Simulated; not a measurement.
# Si₂NH₈O₂F₃: geometry relaxation (part 1 of 2)

System: Si₂NH₈O₂F₃.
Method: RKS PBE0-D4/def2-TZVP.

The geometry is a transition state displaced along its imaginary mode. The reaction was set up to form Si1–N8, H7–F10 and O2–H9 and to break Si1–O2, H7–N8 and H9–F10 (atoms counted from 1 in the order of the input); sticks are drawn by distance alone. Figures and captions count atoms from 1; the log counts them from 0 in places.

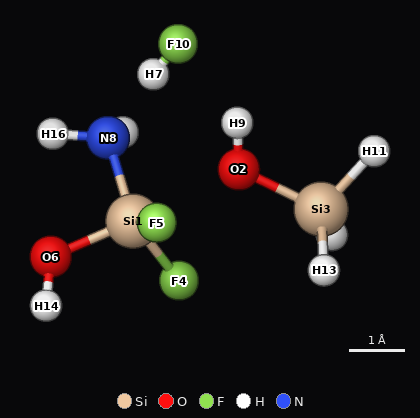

The starting structure (ball-and-stick view, seen on its broad side; atoms are numbered from 1 in the order of the input). Bond lengths as drawn: F–H 0.75 Å, F–Si 1.60 to 1.61 Å, H–N 1.01 Å, H–O 0.89 to 0.99 Å, H–Si 1.48 Å, N–Si 1.73 Å and O–Si 1.64 to 1.67 Å.

Input file:
```yaml
crystal:
  periodic: [false, false, false]
  atoms:
    - {symbol: Si, position_ang: [-1.047090, -0.055095, 0.611172]}
    - {symbol: O, position_ang: [0.662050, 0.074248, -0.715420]}
    - {symbol: Si, position_ang: [0.754966, 0.812425, -2.214569]}
    - {symbol: F, position_ang: [-1.282985, 1.357807, -0.129334]}
    - {symbol: F, position_ang: [-1.404060, -1.258238, -0.373314]}
    - {symbol: O, position_ang: [-2.276047, -0.127642, 1.694123]}
    - {symbol: H, position_ang: [1.342835, -1.242016, 1.106876]}
    - {symbol: N, position_ang: [0.241043, -0.303130, 1.731527]}
    - {symbol: H, position_ang: [1.260753, -0.562165, -0.533614]}
    - {symbol: F, position_ang: [1.928807, -1.592702, 0.797529]}
    - {symbol: H, position_ang: [1.941493, 0.218476, -2.873924]}
    - {symbol: H, position_ang: [0.929299, 2.262686, -1.992278]}
    - {symbol: H, position_ang: [-0.479474, 0.533684, -2.973975]}
    - {symbol: H, position_ang: [-3.195302, -0.072943, 1.338266]}
    - {symbol: H, position_ang: [0.780135, 0.538238, 1.904958]}
    - {symbol: H, position_ang: [-0.156622, -0.583632, 2.621976]}
basis:
  gaussian: {orbitals: def2-TZVP}
hamiltonian: {xc: pbe0, dispersion: d4}
relax: {f_tol: 0.005, max_steps: 200}
```

Command:
```bash
dft run in.yaml --threads 4 --pin off --events-out ev --progress --plain --max-ram 46080MiB --backend cuda --devices 0, --max-vram 37GiB
```

What the program printed:
```
Functional definition: PBE0
  name "PBE0"
  cite "Adamo & Barone, J. Chem. Phys. 110, 6158 (1999) doi:10.1063/1.478522"
  cite "Perdew, Burke & Ernzerhof, Phys. Rev. Lett. 77, 3865 (1996) doi:10.1103/PhysRevLett.77.3865"
  parent pbe
  parameter a = 0.25
  parameter kappa = 0.804
  parameter beta = 0.06672455060314922
  exchange = (1 - a)*pbe_x(kappa = kappa, mu = beta*pi^2/3) + a*exact_x
  correlation = pbe_c(beta = beta)
1813 factors; their error is unknown
mean field evaluation 1: about -29597.6492 eV, gradient 9.8e1 eV
mean field evaluation 2: about -29585.0894 eV, gradient 1.3e2 eV
mean field evaluation 4: about -29611.6912 eV, gradient 6.0e0 eV
mean field evaluation 8: about -29611.7442 eV, gradient 6.8e-2 eV
mean field evaluation 16: about -29611.8491 eV, gradient 1.3e-4 eV
mean field -29611.84908041 eV, -1088.2153820727 hartree, gradient 7.3e-5 eV, S^2 0.000000; 0 other end points of the search recorded, 0 dependent functions left out
the calculation of the forces begins
reference -29611.84911675 eV, -1088.2153834084 hartree; 43, 43 occupied and 265, 265 virtual orbitals, 1813 factors
relax step   1: F+E_penalty+E_count = -29612.18506522 eV  Δ(F+E_penalty+E_count) = +0.000e0 eV  max|allowed force component| = 1.762e1 eV/Å  Δτ_max = 0.0000 Å  (28 SCF iters, accepted)
these checks for a lower state are left out or cut short: starts, cluster_reference, orbital_swaps, neighbouring_geometries, increment
1813 factors; their error is unknown
mean field -29614.02928822 eV, -1088.2955032319 hartree, gradient 1.9e-5 eV, S^2 0.000000; 0 other end points of the search recorded, 0 dependent functions left out
[... from here on the field's lines of each further geometry are left out, up to the last ...]
relax step   2: F+E_penalty+E_count = -29614.36171508 eV  Δ(F+E_penalty+E_count) = -2.177e0 eV  max|allowed force component| = 9.095e-1 eV/Å  Δτ_max = 0.1948 Å  (36 SCF iters, accepted)
relax step   3: F+E_penalty+E_count = -29614.38917713 eV  Δ(F+E_penalty+E_count) = -2.746e-2 eV  max|allowed force component| = 8.851e-1 eV/Å  Δτ_max = 0.1446 Å  (31 SCF iters, accepted)
relax step   4: F+E_penalty+E_count = -29614.44196076 eV  Δ(F+E_penalty+E_count) = -5.278e-2 eV  max|allowed force component| = 6.499e-1 eV/Å  Δτ_max = 0.1149 Å  (30 SCF iters, accepted)
relax step   5: F+E_penalty+E_count = -29614.49399876 eV  Δ(F+E_penalty+E_count) = -5.204e-2 eV  max|allowed force component| = 3.682e-1 eV/Å  Δτ_max = 0.1304 Å  (30 SCF iters, accepted)
relax step   6: F+E_penalty+E_count = -29614.48645729 eV  Δ(F+E_penalty+E_count) = +7.541e-3 eV  max|allowed force component| = 2.310e0 eV/Å  Δτ_max = 0.2000 Å  (36 SCF iters, rejected (line search))
relax step   7: F+E_penalty+E_count = -29614.55051471 eV  Δ(F+E_penalty+E_count) = -5.652e-2 eV  max|allowed force component| = 3.633e-1 eV/Å  Δτ_max = 0.0978 Å  (31 SCF iters, accepted)
relax step   8: F+E_penalty+E_count = -29614.58691251 eV  Δ(F+E_penalty+E_count) = -3.640e-2 eV  max|allowed force component| = 3.907e-1 eV/Å  Δτ_max = 0.1000 Å  (30 SCF iters, accepted)
relax step   9: F+E_penalty+E_count = -29614.62647869 eV  Δ(F+E_penalty+E_count) = -3.957e-2 eV  max|allowed force component| = 4.964e-1 eV/Å  Δτ_max = 0.1451 Å  (30 SCF iters, accepted)
relax step  10: F+E_penalty+E_count = -29614.65282767 eV  Δ(F+E_penalty+E_count) = -2.635e-2 eV  max|allowed force component| = 3.381e-1 eV/Å  Δτ_max = 0.2000 Å  (29 SCF iters, accepted)
relax step  11: F+E_penalty+E_count = -29614.65534262 eV  Δ(F+E_penalty+E_count) = -2.515e-3 eV  max|allowed force component| = 2.379e-1 eV/Å  Δτ_max = 0.0853 Å  (30 SCF iters, accepted)
relax step  12: F+E_penalty+E_count = -29614.66147520 eV  Δ(F+E_penalty+E_count) = -6.133e-3 eV  max|allowed force component| = 9.658e-2 eV/Å  Δτ_max = 0.0906 Å  (30 SCF iters, accepted)
relax step  13: F+E_penalty+E_count = -29614.66299170 eV  Δ(F+E_penalty+E_count) = -1.516e-3 eV  max|allowed force component| = 7.897e-2 eV/Å  Δτ_max = 0.0506 Å  (31 SCF iters, accepted)
relax step  14: F+E_penalty+E_count = -29614.66352327 eV  Δ(F+E_penalty+E_count) = -5.316e-4 eV  max|allowed force component| = 2.305e-2 eV/Å  Δτ_max = 0.0187 Å  (31 SCF iters, accepted)
relax step  15: F+E_penalty+E_count = -29614.66378967 eV  Δ(F+E_penalty+E_count) = -2.664e-4 eV  max|allowed force component| = 2.530e-2 eV/Å  Δτ_max = 0.0305 Å  (31 SCF iters, accepted)
relax step  16: F+E_penalty+E_count = -29614.66398600 eV  Δ(F+E_penalty+E_count) = -1.963e-4 eV  max|allowed force component| = 1.935e-2 eV/Å  Δτ_max = 0.0410 Å  (31 SCF iters, accepted)
relax step  17: F+E_penalty+E_count = -29614.66412235 eV  Δ(F+E_penalty+E_count) = -1.364e-4 eV  max|allowed force component| = 2.065e-2 eV/Å  Δτ_max = 0.0447 Å  (32 SCF iters, accepted)
relax step  18: F+E_penalty+E_count = -29614.66422604 eV  Δ(F+E_penalty+E_count) = -1.037e-4 eV  max|allowed force component| = 1.726e-2 eV/Å  Δτ_max = 0.0200 Å  (31 SCF iters, accepted)
relax step  19: F+E_penalty+E_count = -29614.66439055 eV  Δ(F+E_penalty+E_count) = -1.645e-4 eV  max|allowed force component| = 1.122e-2 eV/Å  Δτ_max = 0.0430 Å  (31 SCF iters, accepted)
relax step  20: F+E_penalty+E_count = -29614.66443960 eV  Δ(F+E_penalty+E_count) = -4.905e-5 eV  max|allowed force component| = 1.615e-2 eV/Å  Δτ_max = 0.0338 Å  (31 SCF iters, accepted)
relax step  21: F+E_penalty+E_count = -29614.66447320 eV  Δ(F+E_penalty+E_count) = -3.359e-5 eV  max|allowed force component| = 1.450e-2 eV/Å  Δτ_max = 0.0100 Å  (32 SCF iters, accepted)
relax step  22: F+E_penalty+E_count = -29614.66449477 eV  Δ(F+E_penalty+E_count) = -2.158e-5 eV  max|allowed force component| = 5.346e-3 eV/Å  Δτ_max = 0.0037 Å  (33 SCF iters, accepted)
relax step  23: F+E_penalty+E_count = -29614.66450791 eV  Δ(F+E_penalty+E_count) = -1.314e-5 eV  max|allowed force component| = 3.621e-3 eV/Å  Δτ_max = 0.0073 Å  (32 SCF iters, accepted)
the calculation of the forces begins
reference -29614.34475435 eV, -1088.3070963986 hartree; 43, 43 occupied and 265, 265 virtual orbitals, 1813 factors
relax step  24: F+E_penalty+E_count = -29614.66451058 eV  Δ(F+E_penalty+E_count) = -2.662e-6 eV  max|allowed force component| = 2.812e-3 eV/Å  Δτ_max = 0.0051 Å  (32 SCF iters, accepted)
1813 factors; their error is unknown
mean field evaluation 192: about -29614.2386 eV, gradient 2.3e-1 eV
```

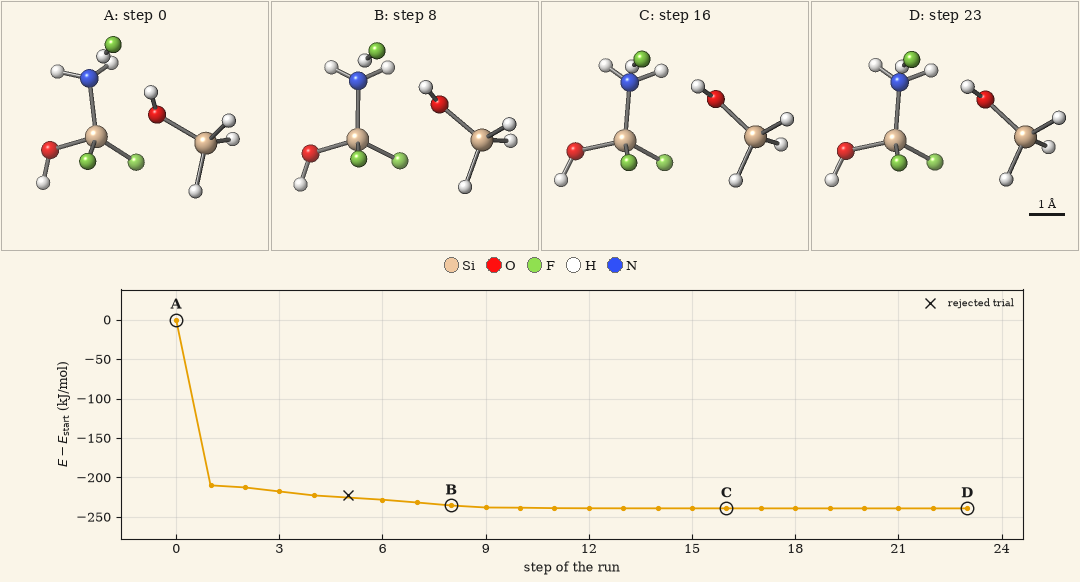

Frames of the relaxation (ball-and-stick view, seen at a tilt) above the curves, on which the letters mark them (the first geometry is step 0 here and step 1 in the log).

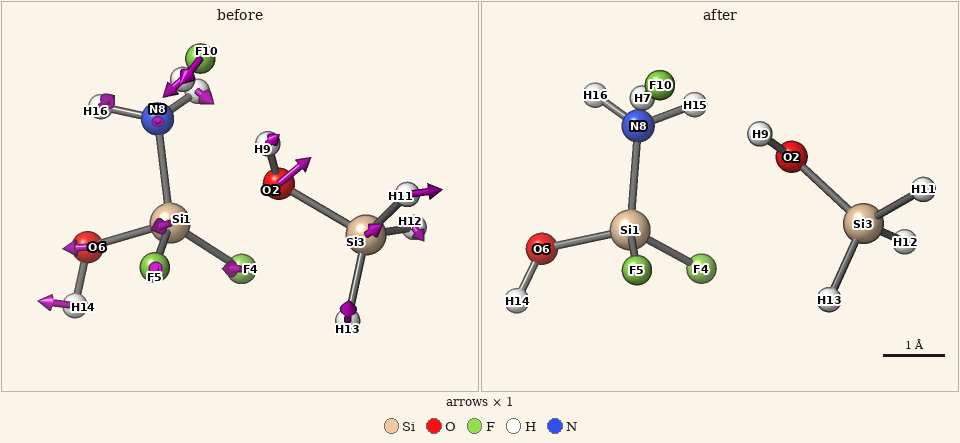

Before (left) and after (right) the relaxation, at one scale (ball-and-stick view, seen at a tilt). The pink arrows give the displacements, at true length. The atom that moves furthest after the best rigid fit is O2 (0.70 Å). Largest moves by element: O 0.70 Å, F 0.65 Å, H 0.65 Å, Si 0.46 Å, N 0.21 Å. Among the contacts that change: H7–F10 0.750 → 0.965 Å, O2–H9 0.892 → 0.968 Å, Si1–F4 1.613 → 1.579 Å, O6–H14 0.987 → 0.958 Å. Among the angles that change: F4–Si1–N8 122.2° → 111.5°, O6–Si1–N8 97.1° → 106.1°, F4–Si1–O6 103.4° → 112.0°. The energy falls by 239.2 kJ/mol in 23 geometry steps. The largest force component goes from 18 to 0.0028 eV/Å. The line search rejected the trial step at point 5 (counted from 0) and went back. (Atoms are counted from 1 in the order of the input.)

```
mean field -29614.34471784 eV, -1088.3070950568 hartree, gradient 1.5e-5 eV, S^2 0.000000; 1 other end points of the search recorded, 0 dependent functions left out
the calculation of the forces begins
reference -29614.34475435 eV, -1088.3070963986 hartree; 43, 43 occupied and 265, 265 virtual orbitals, 1813 factors
Total energy: -29614.66454709 eV, -1088.3188485649 hartree
Atom 0 at    -1.385729     0.008042     0.915133 Å, force    -0.000356     0.002186     0.002810 eV/Å
Atom 1 at     1.301122     0.340639    -0.809975 Å, force    -0.000233     0.000256    -0.000921 eV/Å
Atom 2 at     1.091762     0.846703    -2.365433 Å, force     0.000349    -0.000057     0.002005 eV/Å
Atom 3 at    -1.540118     1.436749     0.260054 Å, force     0.000801    -0.001560    -0.000728 eV/Å
Atom 4 at    -1.491361    -1.017487    -0.280145 Å, force    -0.000799    -0.000426    -0.000864 eV/Å
Atom 5 at    -2.543623    -0.287685     2.002350 Å, force     0.001370    -0.001400     0.000376 eV/Å
Atom 6 at     0.938207    -1.441753     1.125136 Å, force    -0.000303     0.000355     0.000226 eV/Å
Atom 7 at     0.102112    -0.142269     1.754130 Å, force    -0.000696     0.001771    -0.000042 eV/Å
Atom 8 at     1.537949    -0.584467    -0.648535 Å, force    -0.000004    -0.000047    -0.000265 eV/Å
Atom 9 at     1.495902    -2.017318     0.587923 Å, force     0.000375    -0.000304    -0.000107 eV/Å
Atom 10 at     2.305034     0.581270    -3.185241 Å, force     0.001057    -0.000690    -0.000704 eV/Å
Atom 11 at     0.847683     2.306021    -2.289412 Å, force    -0.000462     0.001179     0.000216 eV/Å
Atom 12 at    -0.067216     0.176228    -3.011749 Å, force    -0.000760    -0.000588    -0.000504 eV/Å
Atom 13 at    -3.414429    -0.558943     1.709932 Å, force    -0.000037     0.000547    -0.001020 eV/Å
Atom 14 at     0.800989     0.537318     1.474575 Å, force    -0.000063    -0.000475    -0.000284 eV/Å
Atom 15 at     0.021520    -0.183047     2.761256 Å, force    -0.000239    -0.000748    -0.000194 eV/Å
Dipole moment:    -0.392643     0.159666     0.466331 e Å
```

Trajectory as extended XYZ (Å, eV, eV/Å), 24 frames, from step=1 to step=24:
```
16
Properties=species:S:1:pos:R:3:forces:R:3 step=1 energy=-29612.18507
Si   -1.0471   -0.0551    0.6112   -0.4996   0.2180  -0.3425
O     0.6621    0.0742   -0.7154   -2.8445   3.5207  -1.3289
Si    0.7550    0.8124   -2.2146   -0.0686   0.0661   0.1045
F    -1.2830    1.3578   -0.1293   -0.0585  -0.2239   0.2454
F    -1.4041   -1.2582   -0.3733    0.0320  -0.0128  -0.0143
O    -2.2760   -0.1276    1.6941   -1.6608   0.1821  -0.3587
H     1.3428   -1.2420    1.1069  -16.3176   9.5767   9.2462
N     0.2410   -0.3031    1.7315   -0.9380   0.9325   0.8674
H     1.2608   -0.5622   -0.5336    3.2688  -3.4530   0.8798
F     1.9288   -1.5927    0.7975   17.6158 -10.7211  -9.4861
H     1.9415    0.2185   -2.8739    0.0187   0.0307  -0.0730
H     0.9293    2.2627   -1.9923    0.0214   0.0358  -0.0769
H    -0.4795    0.5337   -2.9740   -0.0198   0.0019  -0.0538
H    -3.1953   -0.0729    1.3383    1.3193  -0.1217   0.4941
H     0.7801    0.5382    1.9050    0.1169  -0.0763  -0.1026
H    -0.1566   -0.5836    2.6220    0.0143   0.0441  -0.0006
16
Properties=species:S:1:pos:R:3:forces:R:3 step=2 energy=-29614.36171
Si   -1.0736   -0.0434    0.6192   -0.5600   0.0594  -0.4353
O     0.6684    0.0887   -0.7248   -0.3861   0.7719  -0.2649
Si    0.7496    0.8273   -2.2231    0.0572  -0.0701   0.0894
F    -1.3084    1.3629   -0.1258    0.0159  -0.2122   0.2349
F    -1.4073   -1.2546   -0.3644    0.0588   0.0720   0.0834
O    -2.3166   -0.1147    1.6910   -0.4622   0.0897  -0.0746
H     1.3640   -1.2755    1.1792   -0.9095   0.4889   0.8764
N     0.2049   -0.2730    1.7623    0.2653   0.0737   0.1608
H     1.3013   -0.5976   -0.5444    0.7349  -0.8043   0.1707
F     2.0636   -1.7047    0.7125    0.8664  -0.5183  -0.7698
H     1.9353    0.2336   -2.8888   -0.0085   0.0555  -0.0778
H     0.9308    2.2775   -2.0094   -0.0115   0.0559  -0.0620
H    -0.4836    0.5403   -2.9833   -0.0304   0.0291  -0.0376
H    -3.2106   -0.0785    1.3313    0.2986  -0.0508   0.1314
H     0.7703    0.5551    1.9129    0.0791  -0.0626  -0.0846
H    -0.1883   -0.5434    2.6556   -0.0080   0.0223   0.0596
16
Properties=species:S:1:pos:R:3:forces:R:3 step=3 energy=-29614.38918
Si   -1.0821   -0.0557    0.6242   -0.4787  -0.0856  -0.2803
O     0.6928    0.0980   -0.7330    0.1738   0.2083  -0.1928
Si    0.7620    0.8488   -2.2272    0.0189  -0.0887   0.0750
F    -1.3298    1.3373   -0.1328    0.0688  -0.1643   0.1839
F    -1.3927   -1.2828   -0.3450    0.1139   0.1393   0.0842
O    -2.3316   -0.1252    1.6919   -0.0071   0.0476   0.0262
H     1.3965   -1.2833    1.3115    0.0398  -0.4583  -0.8851
N     0.2083   -0.2502    1.7737    0.3891   0.0366   0.2537
H     1.3169   -0.6273   -0.5746    0.0564  -0.2235   0.1552
F     1.9602   -1.7925    0.6621   -0.3046   0.5226   0.6809
H     1.9401    0.2755   -2.9254   -0.0110   0.0310  -0.0323
H     0.9378    2.3034   -2.0275   -0.0064   0.0264   0.0075
H    -0.4760    0.5743   -2.9873   -0.0218   0.0060  -0.0124
H    -3.2185   -0.1175    1.3292    0.0116  -0.0338   0.0112
H     0.7947    0.5718    1.8764   -0.0302  -0.0401  -0.0742
H    -0.1788   -0.4749    2.6841   -0.0124   0.0765  -0.0008
16
Properties=species:S:1:pos:R:3:forces:R:3 step=4 energy=-29614.44196
Si   -1.0942   -0.0586    0.6309   -0.4920   0.0024  -0.0712
O     0.7163    0.1012   -0.7235    0.1963   0.0689  -0.2377
Si    0.7765    0.8452   -2.2212    0.0093  -0.0475   0.0664
F    -1.3428    1.3319   -0.1243    0.1070  -0.1650   0.1193
F    -1.3952   -1.2865   -0.3371    0.1475   0.1296   0.0501
O    -2.3398   -0.1298    1.7038    0.0659   0.0204   0.0001
H     1.3084   -1.3140    1.2445    0.4516  -0.2292  -0.4787
N     0.2077   -0.2422    1.7727    0.1734  -0.0685   0.0807
H     1.3298   -0.6391   -0.5661    0.0007  -0.0313   0.0897
F     1.9966   -1.7638    0.6718   -0.6499   0.4020   0.4916
H     1.9484    0.2798   -2.9360   -0.0103   0.0126  -0.0158
H     0.9492    2.3019   -2.0263   -0.0026   0.0092   0.0179
H    -0.4682    0.5762   -2.9743   -0.0111  -0.0119   0.0003
H    -3.2275   -0.1346    1.3448   -0.0242  -0.0316   0.0019
H     0.8069    0.5733    1.8480    0.0223  -0.0981  -0.0929
H    -0.1723   -0.4408    2.6925    0.0160   0.0382  -0.0216
16
Properties=species:S:1:pos:R:3:forces:R:3 step=5 energy=-29614.49400
Si   -1.1330   -0.0696    0.6667   -0.3682  -0.0511   0.1794
O     0.7834    0.1285   -0.7514    0.3028  -0.1373  -0.0650
Si    0.8157    0.8509   -2.2497    0.0093  -0.0098   0.0647
F    -1.3556    1.3213   -0.0750    0.1155  -0.0958   0.0282
F    -1.3865   -1.2788   -0.3286    0.1242   0.1372   0.0166
O    -2.3673   -0.1653    1.7427    0.0778  -0.0019  -0.0345
H     1.1824   -1.2829    1.2311    0.0794  -0.0930   0.0816
N     0.2042   -0.2549    1.7708   -0.2141   0.3452   0.0195
H     1.3967   -0.6133   -0.5728   -0.1946   0.1326   0.0121
F     1.8884   -1.7507    0.7210    0.1236  -0.1425  -0.1568
H     1.9766    0.3012   -2.9936    0.0017   0.0128  -0.0340
H     0.9736    2.3111   -2.0551   -0.0066   0.0077  -0.0306
H    -0.4430    0.5691   -2.9785    0.0051   0.0000  -0.0049
H    -3.2578   -0.1988    1.3911   -0.0064  -0.0274   0.0213
H     0.8608    0.5202    1.7641   -0.1020  -0.0709  -0.0312
H    -0.1388   -0.3878    2.7172    0.0525  -0.0057  -0.0663
16
Properties=species:S:1:pos:R:3:forces:R:3 step=6 energy=-29614.48646 accepted=F
Si   -1.2755   -0.0419    0.7734    2.3104  -0.2685  -1.1801
O     0.9698    0.1995   -0.7367    0.3239   0.1359  -0.1385
Si    0.9142    0.8298   -2.2490   -0.1318   0.1971  -0.4111
F    -1.3638    1.3606    0.0758   -0.2515   0.3965  -0.2070
F    -1.3216   -1.1574   -0.3508   -0.3651   0.1032   0.1681
O    -2.4381   -0.2475    1.8049   -1.7564  -0.2867   1.0252
H     1.1204   -1.3216    1.2009    0.0806  -0.0280  -0.1496
N     0.1524   -0.1976    1.7420   -0.5308  -0.3472   0.3163
H     1.4209   -0.6455   -0.5583   -0.0304   0.1053  -0.0406
F     1.7800   -1.8087    0.6553   -0.0239  -0.1763   0.1759
H     2.0203    0.3180   -3.1077   -0.0059  -0.0203   0.1049
H     1.0100    2.3134   -2.1642    0.0508  -0.0983   0.0910
H    -0.3795    0.5122   -2.9132    0.0359  -0.0491   0.0243
H    -3.3296   -0.3632    1.4723   -0.0861  -0.0406   0.1666
H     0.8047    0.5548    1.6370    0.3220   0.3948  -0.1205
H    -0.0846   -0.3048    2.7182    0.0583  -0.0177   0.1751
16
Properties=species:S:1:pos:R:3:forces:R:3 step=7 energy=-29614.55051
Si   -1.1879   -0.0588    0.7121   -0.2166  -0.1433   0.3633
O     0.8722    0.1680   -0.7492    0.2388  -0.0563  -0.0555
Si    0.8557    0.8461   -2.2563   -0.0023   0.0409  -0.0630
F    -1.3436    1.3332   -0.0257   -0.0612   0.0107   0.0375
F    -1.3499   -1.2317   -0.3365   -0.0748   0.0665   0.0644
O    -2.4274   -0.1985    1.7814    0.3571   0.0395  -0.3084
H     1.1755   -1.3066    1.2215    0.1803  -0.1514  -0.1519
N     0.1817   -0.2264    1.7677   -0.2779   0.0418   0.0292
H     1.4037   -0.6321   -0.5778   -0.0780   0.1280  -0.0372
F     1.8511   -1.7889    0.6833   -0.1213  -0.0035   0.1422
H     1.9954    0.3087   -3.0433    0.0045   0.0085  -0.0213
H     0.9896    2.3152   -2.1001    0.0070  -0.0142  -0.0097
H    -0.4194    0.5468   -2.9552    0.0187  -0.0156   0.0056
H    -3.3160   -0.2661    1.4317   -0.0494  -0.0295  -0.0040
H     0.8358    0.5423    1.7192    0.0512   0.0919  -0.0511
H    -0.1168   -0.3513    2.7271    0.0237  -0.0142   0.0599
```

The PBE0-D4/def2-TZVP run behind this (16 atoms in its input) needed 52 s of wall time on one NVIDIA H100 GPU, with 4 threads of AMD EPYC 7R13. The host and GPU were shared, and the program was a development build.
